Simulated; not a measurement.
## Ba3CaTa2O9 (P-3m1) as a reference phase

Aim: the relaxed structure and energy per atom of Ba3CaTa2O9 (P-3m1), a reference for formation energies.

Program: an electronic-structure code. Level of theory: plane-wave PAW DFT, PBEsol; relaxation of a reference phase for chemical potentials; PAW set soft_1. Results are calculated unless marked as measured.

## (1) The starting structure

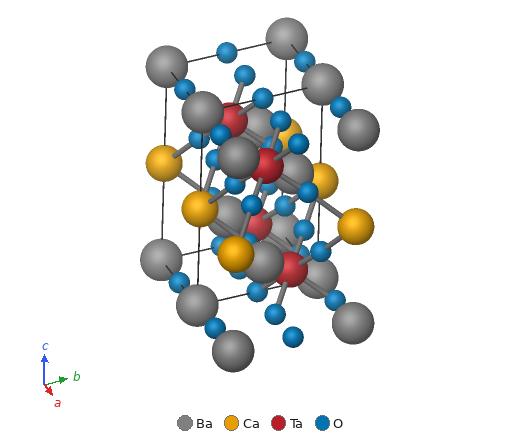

Start, viewed from a free direction; barium grey, calcium orange, tantalum red, oxygen blue. 2×1×1 cells are drawn. Some periodic images of atoms are drawn too.

## (2) Reference phase

Cell and atoms are relaxed together, until forces and stress fall under their thresholds.

pbesol/input.yaml reads:

```yaml
crystal:
  lattice:
    - [5.9732579, 0.0, 0.0]
    - [-2.9866289, 5.172993, 0.0]
    - [0.0, 0.0, 7.368046]
  atoms:
    - { symbol: Ba, position: [0.66666667, 0.33333333, 0.332323] }
    - { symbol: Ba, position: [0.33333333, 0.66666667, 0.667677] }
    - { symbol: Ba, position: [0.0, 0.0, 0.0] }
    - { symbol: Ca, position: [0.0, 0.0, 0.5] }
    - { symbol: Ta, position: [0.66666667, 0.33333333, 0.831689] }
    - { symbol: Ta, position: [0.33333333, 0.66666667, 0.168311] }
    - { symbol: O, position: [0.177248, 0.822752, 0.31317] }
    - { symbol: O, position: [0.822752, 0.177248, 0.68683] }
    - { symbol: O, position: [0.5, 0.5, 0.0] }
    - { symbol: O, position: [0.0, 0.5, 0.0] }
    - { symbol: O, position: [0.645504, 0.822752, 0.31317] }
    - { symbol: O, position: [0.354496, 0.177248, 0.68683] }
    - { symbol: O, position: [0.177248, 0.354496, 0.31317] }
    - { symbol: O, position: [0.822752, 0.645504, 0.68683] }
    - { symbol: O, position: [0.5, 0.0, 0.0] }
basis:
  ecutwfc: 420
  xc_grid: 2
hamiltonian:
  xc: pbesol
  pseudopotentials: { kind: paw, paw: { folder: soft_1 }, xc_functional: pbe }
kpoints:
  mp_grid: { grid: [5, 5, 4] }
scf:
  occupations: { method: fermi_dirac, width: 0.01 }
  max_iter: 150
output:
  forces: true
  stress: true
relax:
  f_tol: 0.01
  max_steps: 60
  cell: {}
checkpoint:
  write: "../pbesol.run"
  compress: false
  write_wavefunctions: false
  write_every: 100000
```

The run is started by

```
dft run input.yaml --threads 4 --pin off --max-ram 15073MiB --backend cpu --events-out ev --progress --plain --runs-dir out
```

Numbers of over 12 decimals in the logs are rounded to 6 here.

Log:

```text
[... repeated set-up lines and file paths are left out, and long positions are rounded to six places ...]
Engine: dft, aarch64-unknown-linux-gnu
Pseudopotentials: kind: paw
Pseudopotential: Ba, paw, valence charge 10, recommended cutoff 420 eV (normal), soft_1/Ba.paw
Pseudopotential: Ca, paw, valence charge 10, recommended cutoff 420 eV (normal), soft_1/Ca.paw
Pseudopotential: Ta, paw, valence charge 13, recommended cutoff 420 eV (normal), soft_1/Ta.paw
Pseudopotential: O, paw, valence charge 6, recommended cutoff 420 eV (normal), soft_1/O.paw
Functional definition: PBEsol
  exchange = pbesol_x
  correlation = pbesol_c
Crystal: 15 atoms, lattice volume = 227.670 Å³
Basis set: ecut = 420 eV, 4393 PW (Γ), exchange–correlation on 80×80×100 points (8 copies of the dense FFT grid, shifted against one another)
Bands: 75, of which v1, the nominal top of the filled ones, is band 60 counted from 1 (59 counted from 0)
Symmetry: 12 space group operations
Space group: P-3m1 (ITA 164), of the structure as read, at distance tolerance 6.1e-5 Å
k-points: 17 of 100
Non-local potential: Ba, projectors of the file, l = 0: 3, l = 1: 2, l = 2: 2, l = 3: 2
Non-local potential: Ca, projectors of the file, l = 0: 3, l = 1: 2, l = 2: 2
Non-local potential: Ta, projectors of the file, l = 0: 3, l = 1: 2, l = 2: 2, l = 3: 1
Non-local potential: O, projectors of the file, l = 0: 2, l = 1: 2, l = 2: 1
PAW form: soft (Blöchl's): semilocal exchange-correlation on the pseudo side does not see the compensation charge
PAW frozen core: Ba, regenerated for the run's functional, and the local potential with it (the file was generated under x = pbe(κ = 0.804, μ = 0.219515), c = pbe(β = 0.066725))
PAW frozen core: Ca, regenerated for the run's functional, and the local potential with it (the file was generated under x = pbe(κ = 0.804, μ = 0.219515), c = pbe(β = 0.066725))
PAW frozen core: Ta, regenerated for the run's functional, and the local potential with it (the file was generated under x = pbe(κ = 0.804, μ = 0.219515), c = pbe(β = 0.066725))
PAW frozen core: O, regenerated for the run's functional, and the local potential with it (the file was generated under x = pbe(κ = 0.804, μ = 0.219515), c = pbe(β = 0.066725))
PAW one-centre angular grid: Ba, 194 points (default); XC on 64 Gauss nodes
PAW one-centre angular grid: Ca, 110 points (default); XC on 64 Gauss nodes
PAW one-centre angular grid: Ta, 590 points (default); XC on 64 Gauss nodes
PAW one-centre angular grid: O, 110 points (default); XC on 64 Gauss nodes
Initial density: superposition of atomic densities (chi_scale 0.1, normalization cell, long waves kept (reshape's long-wave potential 0.10 eV rms))
Initial wavefunctions: pseudopotential atomic-orbital guess
Functional: x = pbesol(κ = 0.804, μ = 0.123457), c = pbesol(β = 0.046)
SCF iter   1: F=—  HF=-44072.233098 eV  |F-HF|=—  |Δ(HF+E_count)|=         —  Δρ=6.88e-2  dr2=1.64e1  ethr=3.10e-3  ⟨swp⟩=10.2  Hψ=6702  notcnv=0  defer=24
preconditioner: auto → Resta (q_TF=auto, 2.452 Å⁻¹)  ε∞=4.6  [insulator: Δε(μ)=2.296 eV  Ē_g=12.760 eV  σ=0.010 eV  W_gap=1.00  n_scr=58 (ndim 8)  ℏωp=24.1 eV  f_vac=0.000  D(μ)=0.00/eV (n_scr^D=0)  ε∞_Penn≈4.6]
SCF iter   2: F=—  HF=-44068.779887 eV  |F-HF|=—  |Δ(HF+E_count)|=    3.45e0  Δρ=2.77e-2  dr2=2.55e0  ethr=3.10e-3  ⟨swp⟩=3.2  Hψ=2671  notcnv=0  defer=153
SCF iter   3: F=—  HF=-44068.438445 eV  |F-HF|=—  |Δ(HF+E_count)|=   3.41e-1  Δρ=1.59e-2  dr2=5.13e-1  ethr=2.12e-3  ⟨swp⟩=3.4  Hψ=2135  notcnv=0  defer=149
SCF iter   4: F=—  HF=-44068.359686 eV  |F-HF|=—  |Δ(HF+E_count)|=   7.88e-2  Δρ=5.30e-3  dr2=6.12e-2  ethr=4.27e-4  ⟨swp⟩=3.1  Hψ=1851  notcnv=0  defer=146
SCF iter   5: F=—  HF=-44068.365302 eV  |F-HF|=—  |Δ(HF+E_count)|=   5.62e-3  Δρ=1.53e-3  dr2=4.47e-3  ethr=5.10e-5  ⟨swp⟩=3.1  Hψ=2328  notcnv=0  defer=140
SCF iter   6: F=—  HF=-44068.366262 eV  |F-HF|=—  |Δ(HF+E_count)|=   9.60e-4  Δρ=1.21e-3  dr2=3.09e-3  ethr=3.72e-6  ⟨swp⟩=2.1  Hψ=2015  notcnv=0  defer=140
SCF iter   7: F=—  HF=-44068.365958 eV  |F-HF|=—  |Δ(HF+E_count)|=   3.03e-4  Δρ=1.69e-4  dr2=5.30e-5  ethr=2.58e-6  ⟨swp⟩=2.0  Hψ=1663  notcnv=0  defer=140
SCF iter   8: F=—  HF=-44068.366010 eV  |F-HF|=—  |Δ(HF+E_count)|=   5.17e-5  Δρ=3.93e-5  dr2=4.11e-6  ethr=4.42e-8  ⟨swp⟩=2.0  Hψ=1803  notcnv=0  defer=140
SCF iter   9: F=—  HF=-44068.366013 eV  |F-HF|=—  |Δ(HF+E_count)|=   3.00e-6  Δρ=8.18e-6  dr2=1.73e-7  ethr=3.43e-9  ⟨swp⟩=2.0  Hψ=1733  notcnv=0  defer=140
SCF iter  10: F=-44068.366013 eV  HF=-44068.366013 eV  |F-HF|=7.86e-10  |Δ(HF+E_count)|=   9.61e-8  Δρ=1.16e-6  dr2=2.61e-9  ethr=8.33e-11  ⟨swp⟩=4.0  Hψ=4238  notcnv=0
SCF 1 converged in 10 iterations: F = -44068.366013 eV  dr2 = 2.61e-9
  greatest PAW one-centre occupation: 0.999 electrons in one spin orbital (limit 2), on the Ta atom at site 5 (counted from 0), in its partial waves of l = 0
relax step   1: F+E_penalty+E_count = -44068.36601328 eV  Δ(F+E_penalty+E_count) = +0.000e0 eV  max|allowed force component| = 2.536e-1 eV/Å  Δτ_max = 0.0000 Å  P = -6.582 GPa  Ω = 227.670 Å³  (10 SCF iters, dr2 threshold 1.00e-7 eV, accepted)
[... the SCF cycles and remarks between the steps are left out from here to the last step ...]
relax step   2: F+E_penalty+E_count = -44068.51419433 eV  Δ(F+E_penalty+E_count) = -1.482e-1 eV  max|allowed force component| = 3.886e-1 eV/Å  Δτ_max = 0.0635 Å  P = +4.356 GPa  Ω = 211.144 Å³  energy of the carried Pulay correction = +3.304e-2 eV  (7 SCF iters, dr2 threshold 1.50e-6 eV, accepted)
relax step   3: F+E_penalty+E_count = -44068.58438965 eV  Δ(F+E_penalty+E_count) = -7.020e-2 eV  max|allowed force component| = 5.873e-1 eV/Å  Δτ_max = 0.1124 Å  P = +0.038 GPa  Ω = 216.879 Å³  energy of the carried Pulay correction = +2.129e-2 eV  (7 SCF iters, dr2 threshold 1.50e-6 eV, accepted)
relax step   4: F+E_penalty+E_count = -44068.59938317 eV  Δ(F+E_penalty+E_count) = -1.499e-2 eV  max|allowed force component| = 1.601e-1 eV/Å  Δτ_max = 0.0530 Å  P = -0.568 GPa  Ω = 217.939 Å³  energy of the carried Pulay correction = +1.915e-2 eV  (7 SCF iters, dr2 threshold 1.50e-6 eV, accepted)
relax step   5: F+E_penalty+E_count = -44068.60147096 eV  Δ(F+E_penalty+E_count) = -2.088e-3 eV  max|allowed force component| = 1.987e-1 eV/Å  Δτ_max = 0.0104 Å  P = -0.042 GPa  Ω = 217.546 Å³  energy of the carried Pulay correction = +1.995e-2 eV  (5 SCF iters, dr2 threshold 1.50e-6 eV, accepted)
relax step   6: F+E_penalty+E_count = -44068.60476860 eV  Δ(F+E_penalty+E_count) = -3.298e-3 eV  max|allowed force component| = 2.142e-2 eV/Å  Δτ_max = 0.0099 Å  P = -0.080 GPa  Ω = 217.228 Å³  energy of the carried Pulay correction = +2.059e-2 eV  (5 SCF iters, dr2 threshold 1.50e-6 eV, accepted)
relax step   7: F+E_penalty+E_count = -44068.60529511 eV  Δ(F+E_penalty+E_count) = -5.265e-4 eV  max|allowed force component| = 3.738e-3 eV/Å  Δτ_max = 0.0049 Å  P = +0.007 GPa  Ω = 217.054 Å³  energy of the carried Pulay correction = +2.094e-2 eV  (7 SCF iters, dr2 threshold 2.87e-8 eV, accepted)
relax step   8: F+E_penalty+E_count = -44068.58886189 eV  Δ(F+E_penalty+E_count) = +1.643e-2 eV  max|allowed force component| = 3.416e-3 eV/Å  Δτ_max = 0.0000 Å  P = -0.124 GPa  Ω = 217.054 Å³  stress off target by 1.36e-1 GPa  SCF on the basis re-selected at this cell (its energy is not comparable with the rows above)  (7 SCF iters)
relax step   9: F+E_penalty+E_count = -44068.58934870 eV  Δ(F+E_penalty+E_count) = -4.868e-4 eV  max|allowed force component| = 1.266e-3 eV/Å  Δτ_max = 0.0016 Å  P = -0.006 GPa  Ω = 216.863 Å³  energy of the carried Pulay correction = +4.000e-4 eV  (5 SCF iters, dr2 threshold 4.62e-8 eV, accepted)
iter 1 solved again at ethr=9.44e-8 eV; its pass at ethr=3.10e-3 eV (dr2=1.13e-4 eV) is discarded
SCF iter   1: F=—  HF=-44068.588911 eV  |F-HF|=—  |Δ(HF+E_count)|=         —  Δρ=8.88e-6  dr2=5.73e-8  ethr=9.44e-8  ⟨swp⟩=5.8  Hψ=9592  notcnv=0
SCF iter   2: F=—  HF=-44068.588896 eV  |F-HF|=—  |Δ(HF+E_count)|=   1.55e-5  Δρ=3.80e-6  dr2=1.40e-8  ethr=4.78e-11  ⟨swp⟩=3.2  Hψ=2671  notcnv=0
SCF iter   3: F=—  HF=-44068.588896 eV  |F-HF|=—  |Δ(HF+E_count)|=   3.00e-9  Δρ=2.13e-6  dr2=3.08e-9  ethr=1.17e-11  ⟨swp⟩=2.0  Hψ=1757  notcnv=0
SCF iter   4: F=—  HF=-44068.588896 eV  |F-HF|=—  |Δ(HF+E_count)|=   2.21e-9  Δρ=6.96e-7  dr2=4.60e-10  ethr=2.57e-12  ⟨swp⟩=2.2  Hψ=2035  notcnv=0
SCF iter   5: F=-44068.588896 eV  HF=-44068.588896 eV  |F-HF|=6.55e-11  |Δ(HF+E_count)|=  2.76e-10  Δρ=2.17e-7  dr2=9.40e-11  ethr=1.00e-12  ⟨swp⟩=4.0  Hψ=3979  notcnv=0
SCF 10 converged in 5 iterations: F = -44068.588896 eV  dr2 = 9.40e-11
relax step  10: F+E_penalty+E_count = -44068.58889571 eV  Δ(F+E_penalty+E_count) = +4.530e-4 eV  max|allowed force component| = 1.257e-3 eV/Å  Δτ_max = 0.0000 Å  P = -0.008 GPa  Ω = 216.863 Å³  stress off target by 8.40e-3 GPa  SCF on the basis re-selected at this cell (its energy is not comparable with the rows above)  (5 SCF iters)
basis re-selected at this cell: Δ(F+E_penalty+E_count) = +4.530e-4 eV, ΔP = -0.002 GPa vs the last step (what re-selecting the basis moved, of the pressure what is left beyond the Pulay correction that the steps carried, after the strain that the cell walked [...]
SCF converged after 5 iterations
Free energy (F): -44068.588896 eV
Harris-Foulkes:  -44068.588896 eV  (|F-HF|=6.55e-11)
Internal energy: -44068.588896 eV  (E = F + TS)
E sigma→0 (E₀):  -44068.588896 eV
Fermi energy:    11.208492 eV
--- Per-component energies (eV) ---
  E_band       = -434.663997
  E_kinetic    = 3030.116899
  E_local      = -6248.766349  (includes V_loc(G=0)·N_el)
  E_nonlocal   = 834.609765
  E_hartree    = 2290.697445
  E_xc         = -1995.584305
  E_vxc        = -1833.191730  (∫ρ·V_xc dr)
  E_paw        = -33948.889626  (= ΣΔE_a)
  E_vpaw       = -798.834362  (= ΣTr[D̂ρ^β])
  E_aug_tail   = 0.006977  (compensation charges beyond the density's cutoff)
  E_ewald      = -8032.097825
  E_core_change = 1.318124  (= ΣΔE_core)
  E_smearing   = -0.000000  (= −TS)
  E_closure    = -0.000000  (closes the sum)
  Σ components = -44068.588896   (vs F -44068.588896, Δ=0.00e0)
--- Forces (eV/Å), atoms counted from 1 ---
  atom   1  Ba     0.00000000    -0.00000000     0.00019043
  atom   2  Ba    -0.00000000     0.00000000    -0.00019043
  atom   3  Ba     0.00000000     0.00000000     0.00000000
  atom   4  Ca     0.00000000     0.00000000     0.00000000
  atom   5  Ta    -0.00000000     0.00000000    -0.00125725
  atom   6  Ta     0.00000000    -0.00000000     0.00125725
  atom   7  O      0.00038423    -0.00022183     0.00047324
  atom   8  O     -0.00038423     0.00022183    -0.00047324
  atom   9  O      0.00000000     0.00000000     0.00000000
  atom  10  O      0.00000000     0.00000000    -0.00000000
  atom  11  O     -0.00038423    -0.00022183     0.00047324
  atom  12  O      0.00038423     0.00022183    -0.00047324
  atom  13  O      0.00000000     0.00044367     0.00047324
  atom  14  O     -0.00000000    -0.00044367    -0.00047324
  atom  15  O      0.00000000     0.00000000    -0.00000000
  max |Σ_I F_I| component: 4.35e-18 eV/Å
--- Stress (GPa, compression-positive) ---
       -0.008396      -0.000000       0.000000
       -0.000000      -0.008396       0.000000
        0.000000       0.000000      -0.007133
  P = ⅓ Tr σ = -0.0080 GPa (-0.080 kbar)
--- Relaxed structure (8 steps of the walk, 8 accepted, 2 SCFs on fresh bases) ---
  F+E_penalty+E_count = -44068.58889571 eV   max|allowed force component| = 1.257e-3 eV/Å   (the final SCF, on the basis selected at the relaxed cell)
  cell:  # Å, volume = 216.8628 Å³
    - [5.873171, -2.8383814439365454e-8, -6.959341340128831e-18]
    - [-2.936585, 5.086315, 3.479670640937329e-18]
    - [-8.584385339169558e-18, 0, 7.259540]
  atoms:
    - { symbol: Ba, position: [0.666667, 0.333333, 0.332587] }
    - { symbol: Ba, position: [0.333333, 0.666667, 0.667413] }
    - { symbol: Ba, position: [0, 0, 0] }
    - { symbol: Ca, position: [0, 0, 0.5] }
    - { symbol: Ta, position: [0.666667, 0.333333, 0.831825] }
    - { symbol: Ta, position: [0.333333, 0.666667, 0.168175] }
    - { symbol: O, position: [0.176275, 0.823725, 0.313527] }
    - { symbol: O, position: [0.823725, 0.176275, 0.686473] }
    - { symbol: O, position: [0.5, 0.5, 0] }
    - { symbol: O, position: [0, 0.5, 0] }
    - { symbol: O, position: [0.647450, 0.823725, 0.313527] }
    - { symbol: O, position: [0.352550, 0.176275, 0.686473] }
    - { symbol: O, position: [0.176275, 0.352550, 0.313527] }
    - { symbol: O, position: [0.823725, 0.647450, 0.686473] }
    - { symbol: O, position: [0.500000, 0, 0] }
```

The job ended after 98 s (4 threads of Arm Neoverse N1, shared host; peak memory 0.96 GiB).

Relaxation path:

| step | energy less that of the first step (eV) | largest force component (eV/Å) | pressure (GPa) | volume (Å³) |
| --- | --- | --- | --- | --- |
| 1 | 0.0000 | 0.2536 | -6.58 | 227.67 |
| 2 | -0.1482 | 0.3886 | 4.36 | 211.14 |
| 3 | -0.2184 | 0.5873 | 0.04 | 216.88 |
| 4 | -0.2334 | 0.1601 | -0.57 | 217.94 |
| 5 | -0.2355 | 0.1987 | -0.04 | 217.55 |
| 6 | -0.2388 | 0.0214 | -0.08 | 217.23 |
| 7 | -0.2393 | 0.0037 | 0.01 | 217.05 |
| 8 | -0.2228 | 0.0034 | -0.12 | 217.05 |
| 9 | -0.2233 | 0.0013 | -0.01 | 216.86 |
| 10* | -0.2229 | 0.0013 | -0.01 | 216.86 |

Relaxation steps marked * repeat the geometry before them on a plane-wave basis chosen anew for their cell, so energy and pressure can jump there. The log counts 2 steps on a newly chosen plane-wave basis, not all of them marked here; energy and pressure can jump at such steps.

Forces are held to the 12 operations that the run works with; a distortion that breaks them can't arise in this run.

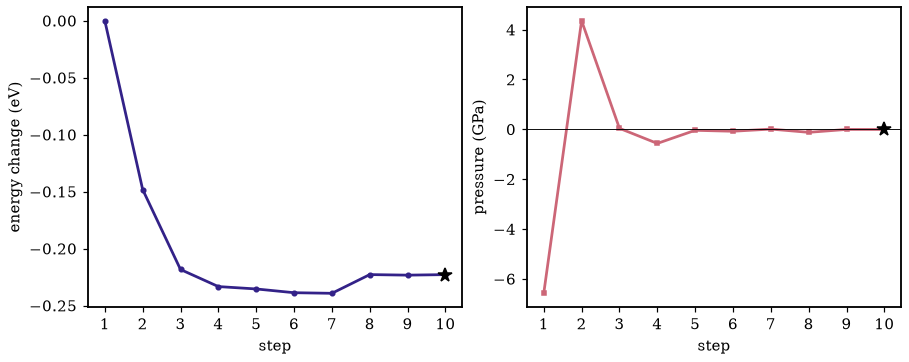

Energy and pressure along the relaxation. Stars mark steps on a basis chosen anew.

| conventional cell, symmetrised | before | after | change |
| --- | --- | --- | --- |
| a (Å) | 5.973 | 5.873 | -1.7 % |
| b (Å) | 5.973 | 5.873 | -1.7 % |
| c (Å) | 7.368 | 7.260 | -1.5 % |
| volume (Å³/atom) | 15.18 | 14.46 | -4.7 % |

The atoms that moved most (Å, as changes of fractional coordinates times the final cell):

| atom | dx | dy | dz | length |
| --- | --- | --- | --- | --- |
| O7 | -0.009 | 0.005 | 0.003 | 0.010 |
| O8 | 0.009 | -0.005 | -0.003 | 0.010 |
| O13 | 0.000 | -0.010 | 0.003 | 0.010 |
| O11 | 0.009 | 0.005 | 0.003 | 0.010 |
| O14 | 0.000 | 0.010 | -0.003 | 0.010 |
| O12 | -0.009 | -0.005 | -0.003 | 0.010 |

Final coordinates:

```
Ba Ca Ta O
1.0
     5.87317    0.00000    0.00000
    -2.93659    5.08632    0.00000
     0.00000    0.00000    7.25954
Ba Ca Ta O
3 1 2 9
Direct
  0.66667 0.33333 0.33259
  0.33333 0.66667 0.66741
  0.00000 0.00000 0.00000
  0.00000 0.00000 0.50000
  0.66667 0.33333 0.83182
  0.33333 0.66667 0.16818
  0.17628 0.82372 0.31353
  0.82372 0.17628 0.68647
  0.50000 0.50000 0.00000
  0.00000 0.50000 0.00000
  0.64745 0.82372 0.31353
  0.35255 0.17628 0.68647
  0.17628 0.35255 0.31353
  0.82372 0.64745 0.68647
  0.50000 0.00000 0.00000
```

Numbers from this step:

```
energy per atom on the program's zero : -2937.9059 eV
```

The relaxation ends with a largest force component of 0.0013 eV/Å and a pressure of -0.01 GPa.

## (3) Outcome

| Quantity | Value |
| --- | --- |
| formation energy from Ba (bcc), Ca (fcc), Ta (bcc) and O (O2 molecule) | -3.144 eV/atom |
| volume per atom, start and end | 15.18 and 14.46 Å³ |
| cell vectors at the end, lengths | 5.873, 5.873, 7.260 Å |

The cell shrank by 4.7 % in volume. First to last step the energy falls by 0.223 eV, across changes of basis; the largest move, 0.010 Å, is that of O7 and 5 other atoms alike. The energy per atom is on the program's own zero and has a meaning only in differences between runs alike.

[Logs are printed without paths, hosts, clocks, repeated set-up lines and the standing remarks that a program may print on its own settings, such as how far it seeks lower states.]

[Elemental Th, Pa, Ac and Ra were run at their measured lattice, without relaxation.]

[Hosts, paths, dates, database ids (printed as entryN), source tags and the programs' standing remarks are cut or masked in the printed files.]
